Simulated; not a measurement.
**RuN₂ (singlet): PBE, r2SCAN, PBE0, B3LYP, wB97M-V, B2PLYP, RKS PBE0, RPA-PBE over displaced geometries, def2-SVP**

How well do these functionals follow the top wave-function level for RuN₂ (singlet) over displaced geometries?

Program: an electronic-structure code, Gaussian basis. Level of theory: def2-SVP, all electrons in the functionals, frozen cores in the correlation of double hybrids and RPA. These are calculated values, not measurements.

To be run: PBE, r2SCAN, PBE0, B3LYP, wB97M-V, B2PLYP, RKS PBE0, RPA-PBE, at charge 0, singlet; displaced geometry v1; displaced geometry v2.

8 further runs of the same task are left out: 2 that didn't finish, 6 set aside as unsound or not needed.

## Step 1: What is computed

The geometry is a PBE0/def2-TZVP stationary point (not a proven minimum). No spin-orbit coupling is included. Elements past krypton take def2 core potentials.

3 atoms, charge 0, spin multiplicity 1.

Atoms are counted from 1 here; the program's logs count them from 0.

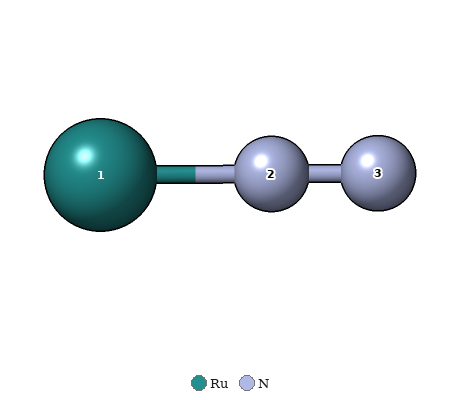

The structure; ruthenium teal, nitrogen light blue; atoms are numbered from 1 in the order of the file.

No dispersion term is added; wB97M-V holds VV10 nonlocal correlation. B3LYP takes the VWN-RPA correlation.

The geometry shown and the zero of energy belong to the point charge 0, singlet. The yardstick, UCCSD(T), and other wave-function levels (R restricted, U unrestricted, valence and pair active spaces) come from earlier runs.

## Step 2: PBE, charge 0, singlet

Input file in.yaml:

```yaml
crystal:
  periodic: [false, false, false]
  atoms:
    - {symbol: Ru, position_ang: [0.000000, 0.000000, 1.574400]}
    - {symbol: N, position_ang: [0.000000, 0.000000, -0.226200]}
    - {symbol: N, position_ang: [0.000000, 0.000000, -1.348200]}
basis:
  gaussian: {orbitals: def2-SVP}
magnetization: {spin_polarized: true, initial_magnetization: 0}
hamiltonian: {xc: {name: PBE}}
output: {orbitals: {seedname: orbitals}}
```

Launch:

```
$ dft run in.yaml --threads 1 --pin off --events-out ev --progress --plain --max-ram 2393MiB
```

Log (excerpt; [...] marks lines left out):

```text
Functional definition: PBE
  name "PBE"
  cite "Perdew, Burke & Ernzerhof, Phys. Rev. Lett. 77, 3865 (1996) doi:10.1103/PhysRevLett.77.3865"
  parent pbe
[...]
643 factors; their error is unknown
[...]
mean field -5555.34157761 eV, -204.1550374314 hartree, gradient 2.1e-5 eV, S^2 1.000662; 13 other end points of the search recorded, 0 dependent functions left out
reference -5555.34161510 eV, -204.1550388090 hartree; 15, 15 occupied and 44, 44 virtual orbitals, 643 factors
Total energy: -5555.34161510 eV, -204.1550388090 hartree
```

Run time: 27 s. Hardware: 1 thread of Arm Neoverse V2, shared host.

From the report: ⟨S²⟩ of the determinant 1.001 (pure singlet: 0.00). The determinant is far from a pure spin state, so its energy mixes those of several spin states (harmless only where they are near-degenerate, as at dissociation).

## Step 3: PBE, displaced geometry v1

Input file in.yaml:

```yaml
crystal:
  periodic: [false, false, false]
  atoms:
    - {symbol: Ru, position_ang: [-0.015433, -0.009008, 1.596040]}
    - {symbol: N, position_ang: [-0.016266, -0.025151, -0.215713]}
    - {symbol: N, position_ang: [0.031698, 0.034159, -1.380327]}
basis:
  gaussian: {orbitals: def2-SVP}
magnetization: {spin_polarized: true, initial_magnetization: 0}
hamiltonian: {xc: {name: PBE}}
output: {orbitals: {seedname: orbitals}}
```

Launched as before.

Log (excerpt; [...] marks lines left out):

```text
Functional definition: PBE
  name "PBE"
  cite "Perdew, Burke & Ernzerhof, Phys. Rev. Lett. 77, 3865 (1996) doi:10.1103/PhysRevLett.77.3865"
  parent pbe
[...]
643 factors; their error is unknown
[...]
mean field -5555.35222626 eV, -204.1554287619 hartree, gradient 6.4e-6 eV, S^2 1.000404; 23 other end points of the search recorded, 0 dependent functions left out
reference -5555.35226386 eV, -204.1554301440 hartree; 15, 15 occupied and 44, 44 virtual orbitals, 643 factors
Total energy: -5555.35226386 eV, -204.1554301440 hartree
```

Wall time 90 s (1 thread of Arm Neoverse V2, shared host).

From the report: ⟨S²⟩ of the determinant 1.000 (pure singlet: 0.00). The determinant is far from a pure spin state, so its energy mixes those of several spin states (harmless only where they are near-degenerate, as at dissociation).

From charge 0, singlet: -10.6 meV.

## Step 4: PBE, displaced geometry v2

Input file in.yaml:

```yaml
crystal:
  periodic: [false, false, false]
  atoms:
    - {symbol: Ru, position_ang: [0.084376, 0.005225, 1.569398]}
    - {symbol: N, position_ang: [-0.080498, 0.013599, -0.219609]}
    - {symbol: N, position_ang: [-0.003878, -0.018825, -1.349789]}
basis:
  gaussian: {orbitals: def2-SVP}
magnetization: {spin_polarized: true, initial_magnetization: 0}
hamiltonian: {xc: {name: PBE}}
output: {orbitals: {seedname: orbitals}}
```

Launched as before.

Log (excerpt; [...] marks lines left out):

```text
Functional definition: PBE
  name "PBE"
  cite "Perdew, Burke & Ernzerhof, Phys. Rev. Lett. 77, 3865 (1996) doi:10.1103/PhysRevLett.77.3865"
  parent pbe
[...]
643 factors; their error is unknown
[...]
mean field -5555.33504638 eV, -204.1547974130 hartree, gradient 1.4e-6 eV, S^2 1.000632; 25 other end points of the search recorded, 0 dependent functions left out
reference -5555.33508398 eV, -204.1547987948 hartree; 15, 15 occupied and 44, 44 virtual orbitals, 643 factors
Total energy: -5555.33508398 eV, -204.1547987948 hartree
```

Wall time 78 s (1 thread of Arm Neoverse V2, shared host).

From the report: ⟨S²⟩ of the determinant 1.001 (pure singlet: 0.00). The determinant is far from a pure spin state, so its energy mixes those of several spin states (harmless only where they are near-degenerate, as at dissociation).

From charge 0, singlet: +6.5 meV.

## Step 5: r2SCAN, charge 0, singlet

Input file in.yaml:

```yaml
crystal:
  periodic: [false, false, false]
  atoms:
    - {symbol: Ru, position_ang: [0.000000, 0.000000, 1.574400]}
    - {symbol: N, position_ang: [0.000000, 0.000000, -0.226200]}
    - {symbol: N, position_ang: [0.000000, 0.000000, -1.348200]}
basis:
  gaussian: {orbitals: def2-SVP}
magnetization: {spin_polarized: true, initial_magnetization: 0}
hamiltonian: {xc: {name: r2SCAN}}
output: {forces: true}
```

Same command.

Log:

```text
Functional definition: r2SCAN
  name "r2SCAN"
  cite "Furness, Kaplan, Ning, Perdew & Sun, J. Phys. Chem. Lett. 11, 8208 (2020) doi:10.1021/acs.jpclett.0c02405"
  cite "Furness, Kaplan, Ning, Perdew & Sun, J. Phys. Chem. Lett. 11, 9248 (2020) doi:10.1021/acs.jpclett.0c03077"
  parent r2scan
  parameter k0 = 0.174
  parameter k1 = 0.065
  parameter a1 = 4.9479
  exchange = r2scan_x(k0 = k0, k1 = k1, a1 = a1)
  correlation = r2scan_c
643 factors; their error is unknown
mean field evaluation 1: about -5550.7071 eV, gradient 3.1e1 eV
mean field evaluation 2: about -5446.9009 eV, gradient 1.4e2 eV
mean field evaluation 4: about -5554.4096 eV, gradient 1.6e1 eV
mean field evaluation 8: about -5555.4716 eV, gradient 8.0e0 eV
mean field evaluation 16: about -5557.0751 eV, gradient 9.5e-1 eV
mean field evaluation 32: about -5556.2959 eV, gradient 9.3e0 eV
mean field evaluation 64: about -5554.5928 eV, gradient 1.6e1 eV
mean field evaluation 96: about -5556.7640 eV, gradient 3.1e-2 eV
mean field evaluation 128: about -5556.7901 eV, gradient 7.3e-1 eV
mean field evaluation 160: about -5556.6743 eV, gradient 3.7e0 eV
mean field -5557.04455668 eV, -204.2176207580 hartree, gradient 4.3e-6 eV, S^2 1.001100; 15 other end points of the search recorded, 0 dependent functions left out
the calculation of the forces begins
reference -5557.04457708 eV, -204.2176215076 hartree; 15, 15 occupied and 44, 44 virtual orbitals, 643 factors
Total energy: -5557.04457708 eV, -204.2176215076 hartree
Atom 0 at     0.000000     0.000000     1.574400 Å, force     0.000000    -0.000000     0.502706 eV/Å
Atom 1 at     0.000000     0.000000    -0.226200 Å, force    -0.000000    -0.000000     1.394062 eV/Å
Atom 2 at     0.000000     0.000000    -1.348200 Å, force     0.000000     0.000000    -1.896767 eV/Å
Dipole moment:     0.000000     0.000000     0.739801 e Å
```

Wall time 52 s (1 thread of Arm Neoverse V2, shared host).

From the report: ⟨S²⟩ of the determinant 1.001 (pure singlet: 0.00). The determinant is far from a pure spin state, so its energy mixes those of several spin states (harmless only where they are near-degenerate, as at dissociation).

## Step 6: r2SCAN, displaced geometry v1

Input file in.yaml:

```yaml
crystal:
  periodic: [false, false, false]
  atoms:
    - {symbol: Ru, position_ang: [-0.015433, -0.009008, 1.596040]}
    - {symbol: N, position_ang: [-0.016266, -0.025151, -0.215713]}
    - {symbol: N, position_ang: [0.031698, 0.034159, -1.380327]}
basis:
  gaussian: {orbitals: def2-SVP}
magnetization: {spin_polarized: true, initial_magnetization: 0}
hamiltonian: {xc: {name: r2SCAN}}
```

The command is unchanged.

Log (excerpt; [...] marks lines left out):

```text
Functional definition: r2SCAN
  name "r2SCAN"
  cite "Furness, Kaplan, Ning, Perdew & Sun, J. Phys. Chem. Lett. 11, 8208 (2020) doi:10.1021/acs.jpclett.0c02405"
  cite "Furness, Kaplan, Ning, Perdew & Sun, J. Phys. Chem. Lett. 11, 9248 (2020) doi:10.1021/acs.jpclett.0c03077"
  parent r2scan
[...]
643 factors; their error is unknown
[...]
mean field -5557.00033125 eV, -204.2159955032 hartree, gradient 2.3e-6 eV, S^2 1.001447; 10 other end points of the search recorded, 0 dependent functions left out
reference -5557.00035174 eV, -204.2159962564 hartree; 15, 15 occupied and 44, 44 virtual orbitals, 643 factors
Total energy: -5557.00035174 eV, -204.2159962564 hartree
```

It took 1.9 min on 1 thread of Arm Neoverse V2, shared host.

From the report: ⟨S²⟩ of the determinant 1.001 (pure singlet: 0.00). The determinant is far from a pure spin state, so its energy mixes those of several spin states (harmless only where they are near-degenerate, as at dissociation).

From charge 0, singlet: +44.2 meV.

## Step 7: r2SCAN, displaced geometry v2

Input file in.yaml:

```yaml
crystal:
  periodic: [false, false, false]
  atoms:
    - {symbol: Ru, position_ang: [0.084376, 0.005225, 1.569398]}
    - {symbol: N, position_ang: [-0.080498, 0.013599, -0.219609]}
    - {symbol: N, position_ang: [-0.003878, -0.018825, -1.349789]}
basis:
  gaussian: {orbitals: def2-SVP}
magnetization: {spin_polarized: true, initial_magnetization: 0}
hamiltonian: {xc: {name: r2SCAN}}
```

The command is unchanged.

Log (excerpt; [...] marks lines left out):

```text
Functional definition: r2SCAN
  name "r2SCAN"
  cite "Furness, Kaplan, Ning, Perdew & Sun, J. Phys. Chem. Lett. 11, 8208 (2020) doi:10.1021/acs.jpclett.0c02405"
  cite "Furness, Kaplan, Ning, Perdew & Sun, J. Phys. Chem. Lett. 11, 9248 (2020) doi:10.1021/acs.jpclett.0c03077"
  parent r2scan
[...]
643 factors; their error is unknown
[...]
mean field -5557.02455742 eV, -204.2168857986 hartree, gradient 2.3e-6 eV, S^2 1.001265; 17 other end points of the search recorded, 0 dependent functions left out
reference -5557.02457789 eV, -204.2168865508 hartree; 15, 15 occupied and 44, 44 virtual orbitals, 643 factors
Total energy: -5557.02457789 eV, -204.2168865508 hartree
```

Wall time 1.9 min (1 thread of Arm Neoverse V2, shared host).

From the report: ⟨S²⟩ of the determinant 1.001 (pure singlet: 0.00). The determinant is far from a pure spin state, so its energy mixes those of several spin states (harmless only where they are near-degenerate, as at dissociation).

From charge 0, singlet: +20.0 meV.

## Step 8: PBE0, charge 0, singlet

Input file in.yaml:

```yaml
crystal:
  periodic: [false, false, false]
  atoms:
    - {symbol: Ru, position_ang: [0.000000, 0.000000, 1.574400]}
    - {symbol: N, position_ang: [0.000000, 0.000000, -0.226200]}
    - {symbol: N, position_ang: [0.000000, 0.000000, -1.348200]}
basis:
  gaussian: {orbitals: def2-SVP}
magnetization: {spin_polarized: true, initial_magnetization: 0}
hamiltonian: {xc: {name: PBE0}}
output: {forces: true, orbitals: {seedname: orbitals}}
```

Launched as before.

Log:

```text
Functional definition: PBE0
  name "PBE0"
  cite "Adamo & Barone, J. Chem. Phys. 110, 6158 (1999) doi:10.1063/1.478522"
  cite "Perdew, Burke & Ernzerhof, Phys. Rev. Lett. 77, 3865 (1996) doi:10.1103/PhysRevLett.77.3865"
  parent pbe
  parameter a = 0.25
  parameter kappa = 0.804
  parameter beta = 0.06672455060314922
  exchange = (1 - a)*pbe_x(kappa = kappa, mu = beta*pi^2/3) + a*exact_x
  correlation = pbe_c(beta = beta)
616 factors; integrals over basis functions are off by at most 1.2e-3 eV
mean field evaluation 1: about -5548.0306 eV, gradient 3.0e1 eV
mean field evaluation 2: about -5438.2769 eV, gradient 1.3e2 eV
mean field evaluation 4: about -5552.1469 eV, gradient 1.0e1 eV
mean field evaluation 8: about -5552.5877 eV, gradient 4.5e-1 eV
mean field evaluation 16: about -5552.7390 eV, gradient 4.0e-3 eV
mean field evaluation 32: about -5553.8100 eV, gradient 4.7e-1 eV
mean field evaluation 64: about -5553.7079 eV, gradient 1.6e0 eV
mean field -5553.81430116 eV, -204.0989110572 hartree, gradient 1.2e-5 eV, S^2 1.001087; 8 other end points of the search recorded, 0 dependent functions left out
the calculation of the forces begins
reference -5553.81433038 eV, -204.0989121308 hartree; 15, 15 occupied and 44, 44 virtual orbitals, 616 factors
Total energy: -5553.81433038 eV, -204.0989121308 hartree
Atom 0 at     0.000000     0.000000     1.574400 Å, force    -0.000000     0.000000     0.994121 eV/Å
Atom 1 at     0.000000     0.000000    -0.226200 Å, force     0.000000    -0.000000    -0.585484 eV/Å
Atom 2 at     0.000000     0.000000    -1.348200 Å, force     0.000000     0.000000    -0.408638 eV/Å
Dipole moment:     0.000000     0.000000     0.694672 e Å
```

Run time: 8.5 s. Hardware: 1 thread of Arm Neoverse V2, shared host.

From the report: ⟨S²⟩ of the determinant 1.001 (pure singlet: 0.00). The determinant is far from a pure spin state, so its energy mixes those of several spin states (harmless only where they are near-degenerate, as at dissociation).

## Step 9: PBE0, displaced geometry v1

Input file in.yaml:

```yaml
crystal:
  periodic: [false, false, false]
  atoms:
    - {symbol: Ru, position_ang: [-0.015433, -0.009008, 1.596040]}
    - {symbol: N, position_ang: [-0.016266, -0.025151, -0.215713]}
    - {symbol: N, position_ang: [0.031698, 0.034159, -1.380327]}
basis:
  gaussian: {orbitals: def2-SVP}
magnetization: {spin_polarized: true, initial_magnetization: 0}
hamiltonian: {xc: {name: PBE0}}
output: {orbitals: {seedname: orbitals}}
```

Launched as before.

Log (excerpt; [...] marks lines left out):

```text
Functional definition: PBE0
  name "PBE0"
  cite "Adamo & Barone, J. Chem. Phys. 110, 6158 (1999) doi:10.1063/1.478522"
  cite "Perdew, Burke & Ernzerhof, Phys. Rev. Lett. 77, 3865 (1996) doi:10.1103/PhysRevLett.77.3865"
  parent pbe
[...]
614 factors; integrals over basis functions are off by at most 1.6e-3 eV
[...]
mean field -5553.70779195 eV, -204.0949969159 hartree, gradient 5.8e-6 eV, S^2 1.000840; 11 other end points of the search recorded, 0 dependent functions left out
reference -5553.70782139 eV, -204.0949979977 hartree; 15, 15 occupied and 44, 44 virtual orbitals, 614 factors
Total energy: -5553.70782139 eV, -204.0949979977 hartree
```

Run time: 44 s. Hardware: 1 thread of Arm Neoverse V2, shared host.

From the report: ⟨S²⟩ of the determinant 1.001 (pure singlet: 0.00). The determinant is far from a pure spin state, so its energy mixes those of several spin states (harmless only where they are near-degenerate, as at dissociation).

From charge 0, singlet: +106.5 meV.

(Part 1 of 3 ends here.)
